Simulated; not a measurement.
# H_i (bond centre, by F) (−1) in a 64-atom cell of KAsF6 (R-3), part 2 of 2

One charge state (−1) of a hydrogen interstitial in KAsF6 (R-3), run in a cell of 64 host atoms with 1 H put in.

Plane-wave PAW DFT, PBEsol; relaxation and single points of a defect supercell at fixed charge in a uniform background.

So far: Starting point; Geometry, PBEsol.

### 2. Geometry, PBEsol (continued)

Level of this step: plane-wave PAW DFT, PBEsol; relaxation of all atoms of a defect supercell at fixed charge in a uniform background.

Step by step:

| step | energy less that of the first step (eV) | largest force component (eV/Å) |
| --- | --- | --- |
| 1 | 0.0000 | 60.2927 |
| 2 | -14.4754 | 17.8519 |
| 3 | -19.1049 | 5.6629 |
| 4 | -20.8339 | 2.5648 |
| 5 | -21.4603 | 1.5300 |
| 6 | -21.6959 | 1.4053 |
| 7 | -21.7706 | 1.2242 |
| 8 | -21.8668 | 0.6052 |
| 9 | -21.9008 | 0.1496 |
| 10 | -21.7938 | 0.7838 |
| 11 | -21.9179 | 0.0442 |
| 12 | -21.9190 | 0.0367 |
| 13 | -21.9195 | 0.0197 |
| 14 | -21.9198 | 0.0130 |
| 15 | -21.9199 | 0.0114 |
| 16 | -21.9199 | 0.0046 |

Relaxation step 10 was tried and not accepted.

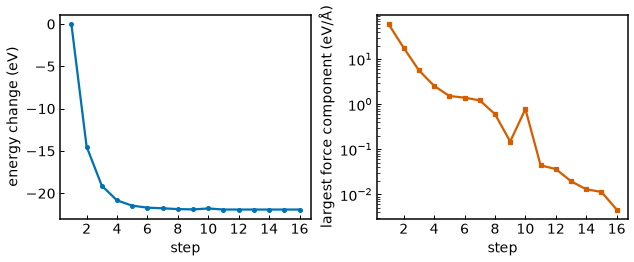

Energy and largest force along the relaxation.

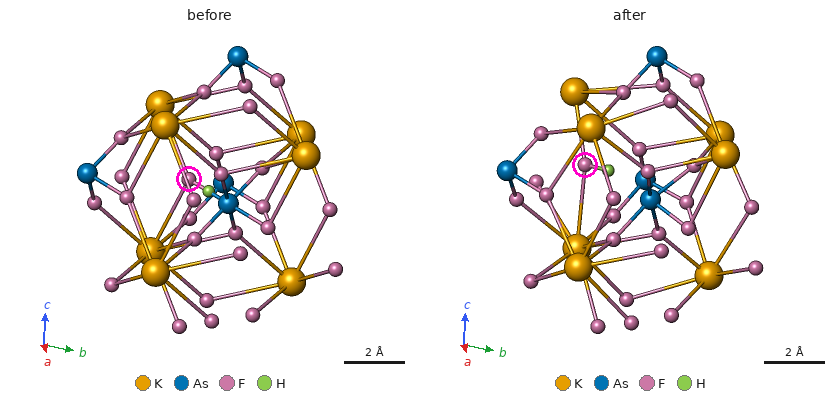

Before and after: the atoms that start within 5 Å of the centre. F14, which moves most, is ringed if it is among them.

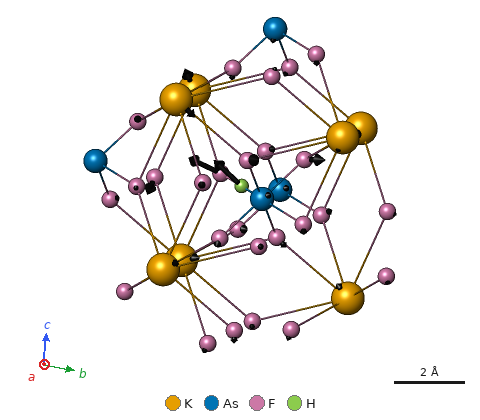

Displacements in the relaxation from the typed sites near the centre, exaggerated, the mean shift taken out; the longest in the cell stands for 1.09 Å.

The atoms that moved most (Å, from the sites as typed, ahead of the random displacement, the mean shift of all atoms taken out):

| atom | dx | dy | dz | length |
| --- | --- | --- | --- | --- |
| F14 | -0.021 | -0.799 | -0.735 | 1.086 |
| H65 | 0.069 | -0.884 | -0.463 | 1.000 |
| F4 | -0.144 | 0.105 | -0.408 | 0.445 |
| F32 | -0.099 | 0.212 | 0.378 | 0.445 |
| K9 | -0.057 | -0.400 | -0.096 | 0.415 |
| F43 | 0.118 | 0.195 | 0.340 | 0.410 |
| F39 | 0.018 | -0.210 | -0.285 | 0.354 |
| K25 | 0.249 | 0.186 | 0.076 | 0.319 |

The largest force component ends at 0.0046 eV/Å, within the tolerance of 0.01 eV/Å. The energy fell by 21.92 eV, counted from the randomly displaced start.

Neighbours of H65 at the end:

| atom | distance (Å) |
| --- | --- |
| F14 | 0.987 |
| As58 | 1.969 |
| F23 | 2.756 |
| F11 | 2.791 |
| F37 | 2.820 |
| F32 | 2.907 |
| K1 | 2.933 |
| F16 | 2.941 |
| F43 | 2.961 |

Among the bonds that opened: F14–As58 1.75 to 2.92 Å.

### 3. Levels and charges at this geometry

This run also reports how far each state near the gap is spread.

Contents of qm1.point/input.yaml:

```yaml
crystal:
  checkpoint: "../qm1.relax_smeared.run"
  host: checkpoint
total_charge: -1
basis:
  ecutwfc: 420
  xc_grid: 2
hamiltonian:
  xc: pbesol
kpoints:
  mp_grid: { grid: [1, 1, 1] }
scf:
  occupations: { method: fermi_dirac, width: 0.01 }
  max_iter: 80
output:
  forces: true
  eigenvalues: true
  charged_corrections:
    epsilon: [1.98, 1.98, 2.03]
    static_epsilon: [8.0, 8.0, 5.61]
    defect_position: [0.442025, 0.430776, 0.519555]
  eigenstates: { localisation: true }
  populations: true
  band_densities: [{ bands: [v1, v1] }, { bands: [c1, c1] }]
  write_density: true
  write_potential: true
  volumetric_format: npy
  elf: true
checkpoint:
  read: "../qm1.relax_smeared.run"
  write: "../qm1.point.run"
  compress: false
  write_wavefunctions: false
  write_every: 100000
```

Run with:

```
dft run input.yaml --threads 4 --pin off --max-ram 7536MiB --backend cpu --events-out ev --progress --plain --runs-dir out
```

Numbers of over 12 decimals in the logs are rounded to 6 here.

The program printed:

```text
[...]
crystal.checkpoint: the structure is that of <dir>, a `relax` run, at its step 16: its result, under pbesol at a charge of -1 e; 65 atoms read, 0 with a starting moment; crystal.structure_sha256 for this input is
[...]
Crystal: 65 atoms, lattice volume = 929.417 Å³
Basis set: ecut = 420 eV, 18215 PW (Γ), exchange–correlation on 144×144×144 points (8 copies of the dense FFT grid, shifted against one another)
Bands: 330, of which v1, the nominal top of the filled ones, is band 265 counted from 1 (264 counted from 0)
Symmetry: 1 space group operations
[...]
k-points: 1
[...]
Stability of the state it starts from, as read at its close in the unpolarized treatment: not read negative (Ritz values of 1 − χ₀K, real part plus size of imaginary part, from 1.0 to 1.2, by its mixing steps under no symmetry)
[...]
SCF iter   1: F=—  HF=-89087.500160 eV  |F-HF|=—  |Δ(HF+E_count)|=         —  Δρ=1.13e-6  dr2=1.11e-8  ethr=6.61e-12  ⟨swp⟩=4.0  Hψ=809  notcnv=0
[...]
SCF iter   2: F=-89087.500160 eV  HF=-89087.500160 eV  |F-HF|=3.04e-9  |Δ(HF+E_count)|=   4.06e-9  Δρ=5.52e-7  dr2=4.35e-9  ethr=2.09e-12  ⟨swp⟩=7.0  Hψ=1561  notcnv=0
SCF 1 converged in 2 iterations: F = -89087.500160 eV  dr2 = 4.35e-9
[...]
SCF converged after 2 iterations
Free energy (F): -89087.500160 eV
[...]
Internal energy: -89087.500160 eV  (E = F + TS)
E sigma→0 (E₀):  -89087.500160 eV
Fermi energy:    4.607383 eV
[...]
--- Forces (eV/Å), atoms counted from 1 ---
  atom   1  K     -0.00016626     0.00019214    -0.00002073
  atom   2  As    -0.00265718    -0.00092091    -0.00348723
  [... 8 atoms left out ...]
  atom  11  F     -0.00047662     0.00039948    -0.00046967
  [... 2 atoms left out ...]
  atom  14  F      0.00031023     0.00219851     0.00221806
  [... 8 atoms left out ...]
  atom  23  F      0.00050970     0.00085988     0.00103481
  [... 8 atoms left out ...]
  atom  32  F      0.00037171     0.00096742    -0.00052942
  [... 4 atoms left out ...]
  atom  37  F      0.00045330     0.00101501     0.00084397
  [... 5 atoms left out ...]
  atom  43  F      0.00106544     0.00040452     0.00043667
  [... 8 atoms left out ...]
  atom  52  F     -0.00004655     0.00236049     0.00261524
  [... 5 atoms left out ...]
  atom  58  As    -0.00232672    -0.00438973    -0.00462809
  [... 6 atoms left out ...]
  atom  65  H     -0.00034593    -0.00223797    -0.00227122
  max |Σ_I F_I| component: 4.70e-5 eV/Å
[...]
F Makov-Payne    = n/a  (the rows are of the electrons' constant alone; dft place-levels tells what screens the charge)
[...]
--- Band table (eV) ---
[...]
--- Löwdin populations: 65 sites ---
  site symbol       q [e]
     0      K      8.1739
     1     As     12.7731
  [... 8 atoms left out ...]
    10      F      7.4564
  [... 2 atoms left out ...]
    13      F      7.4741
  [... 8 atoms left out ...]
    22      F      7.5663
  [... 8 atoms left out ...]
    31      F      7.5630
  [... 4 atoms left out ...]
    36      F      7.5680
  [... 5 atoms left out ...]
    42      F      7.5621
  [... 8 atoms left out ...]
    51      F      7.4669
  [... 5 atoms left out ...]
    57     As     13.5196
  [... 6 atoms left out ...]
    64      H      0.6416
  spilling = 0.005009 (of n_electrons = 530.000000)
--- Band densities, each state counted as filled ---
  window                                       electrons  max residual (eV)  cut levels
  bands: [v1, v1]                               2.000000             2.4e-9           0
  bands: [c1, c1]                               2.000000             1.9e-5           0
```

Elapsed: 5.9 s, on 4 threads of Arm Neoverse V2, shared host; peak memory 1.2 GiB; 21 s of CPU time.

States next to the filling edge at the first k-point, on the run's own zero (eigenstates.tsv). The participation number counts the atoms that a state is spread over, of 65; bands count from 0.

| spin | band | energy (eV) | occupation | participation | largest share on | share |
| --- | --- | --- | --- | --- | --- | --- |
| both | 259 | 0.983 | 2.00 | 4.6 | F43 | 0.28 |
| both | 260 | 1.177 | 2.00 | 4.3 | F43 | 0.31 |
| both | 261 | 1.237 | 2.00 | 4.3 | F23 | 0.36 |
| both | 262 | 1.252 | 2.00 | 4.8 | F52 | 0.26 |
| both | 263 | 1.531 | 2.00 | 4.3 | F23 | 0.30 |
| both | 264 | 3.346 | 2.00 | 6.8 | As58 | 0.22 |
| both | 265 | 5.869 | 0.00 | 45.9 | As18 | 0.05 |
| both | 266 | 6.506 | 0.00 | 16.6 | As18 | 0.16 |
| both | 267 | 6.522 | 0.00 | 11.7 | As50 | 0.21 |
| both | 268 | 6.569 | 0.00 | 26.7 | As26 | 0.10 |
| both | 269 | 6.629 | 0.00 | 12.8 | As2 | 0.20 |

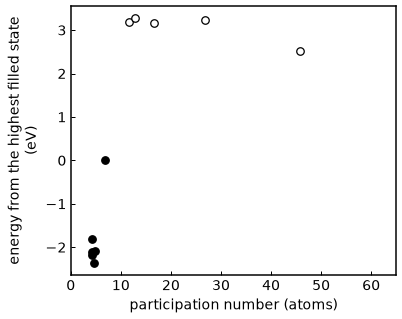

States next to the filling edge at the first k-point: energy against spread. Filled marks are occupied, open marks empty.

Under PBEsol at the zone centre alone, the highest filled state is spread over 7 of 65 atoms, and the lowest empty one, 2.52 eV above it, is spread over 46 of 65 atoms.

Löwdin populations of the atoms near the centre, and their excess over far atoms of the same element, which can also hold differences between inequivalent host sites (the log counts sites from 0):

| atom | distance from the centre (Å) | electrons | excess |
| --- | --- | --- | --- |
| As58 | 0.98 | 13.520 | 0.745 |
| H65 | 1.00 | 0.642 | - |
| F14 | 1.94 | 7.474 | 0.016 |
| F23 | 2.10 | 7.566 | 0.108 |
| F37 | 2.13 | 7.568 | 0.110 |
| F32 | 2.32 | 7.563 | 0.105 |
| F43 | 2.35 | 7.562 | 0.104 |
| F52 | 2.75 | 7.467 | 0.008 |

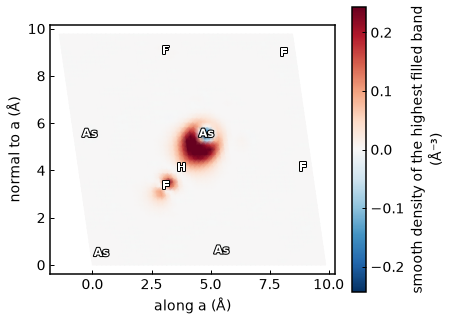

Smooth density of the highest filled band in the ab plane at fractional z = 0.520, through the centre, with atoms of As and F and H within 0.45 Å of it.

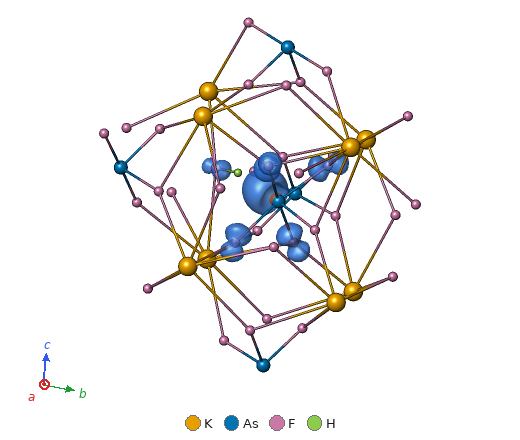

Surfaces of smooth density of the highest filled band = ±0.15 Å⁻³, which hold about 50 % of the integral of its size. The two colours are the two signs. Atoms within 5.5 Å of the centre are drawn.

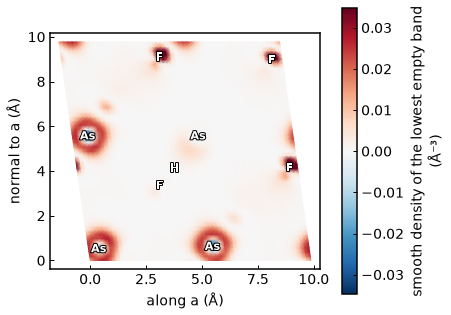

Smooth density of the lowest empty band in the ab plane at fractional z = 0.520, through the centre, with atoms of As and F and H within 0.45 Å of it.

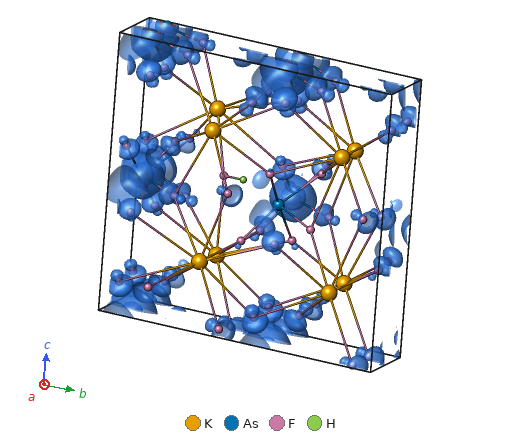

Surfaces of smooth density of the lowest empty band = ±0.016 Å⁻³, which hold about 50 % of the integral of its size. The two colours are the two signs. Bonds to atoms that aren't drawn are left out.

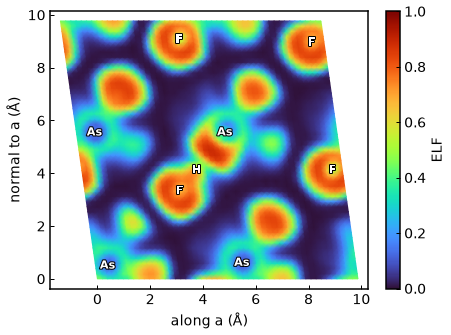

ELF in the ab plane at fractional z = 0.520, through the centre, with atoms of As and F and H within 0.45 Å of it. It is the smooth field of the valence electrons, not physical close to the nuclei.

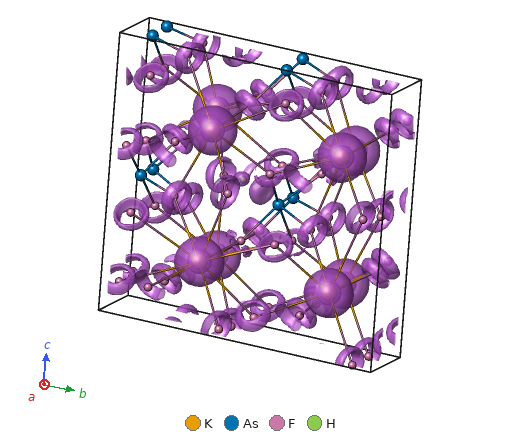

Surface of ELF = 0.83. Bonds to atoms that aren't drawn are left out.

### 4. What came out

```yaml
charge: −1
total_moment: none, the run has no spin polarisation
energy_gained_in_the_first_finished_relaxation_of_this_state_as_set_up: 21.92 eV, from the start as set up
largest_displacement_from_the_places_given_at_the_start: 1.09 Å
neighbours_of_h65: F 0.99, As 1.97, F 2.76, F 2.79, F 2.82, F 2.91, K 2.93, F 2.94, F 2.96 Å
highest_filled_state_at_the_first_k_point: spread over 7 of 65 atoms
lowest_empty_state_at_the_first_k_point: 2.52 eV above it, spread over 46 of 65 atoms
```

What this shows: At charge −1 the cell relaxes by 21.92 eV from its start (a figure that depends in part on that start) in its first finished relaxation; after the last one (PBEsol) atoms stand up to 1.09 Å from the places given at the start; at the first k-point the highest filled state is spread over 7 of 65 atoms and the lowest empty one lies 2.52 eV above it. The energy fell by 21.920 eV from the randomly displaced start; against the sites as typed, F14 ends farthest off, by 1.09 Å, once the mean shift is taken out. H65 ends 1.00 Å from where it was put, so the defect's name tells the start alone. Atoms in the farther half of the cell moved by 0.12 Å (median): the host may distort by itself, the coarse k-points may move its atoms, or the cell is too small for the defect's strain, so these moves and energies may not be those of an isolated defect. Keep in mind: sampling at the zone centre alone can move energies of charged and open-shell states by tenths of an eV or more in cells of this size; PBEsol makes the gap too small and tends to spread out bound carriers.

[Logs are printed without paths, hosts, clocks, repeated set-up lines and the standing remarks that a program may print on its own settings, such as how far it seeks lower states.]

[Hosts, paths, dates, database ids (printed as entryN), source tags and the programs' standing remarks are cut or masked in the printed files.]

[A defect's name tells the site on which it was built; relaxed atoms can leave that site.]

[For some hosts the program warned that the k-mesh of the response run may be too coarse for force constants and the static dielectric constant; such warnings are not shown here.]
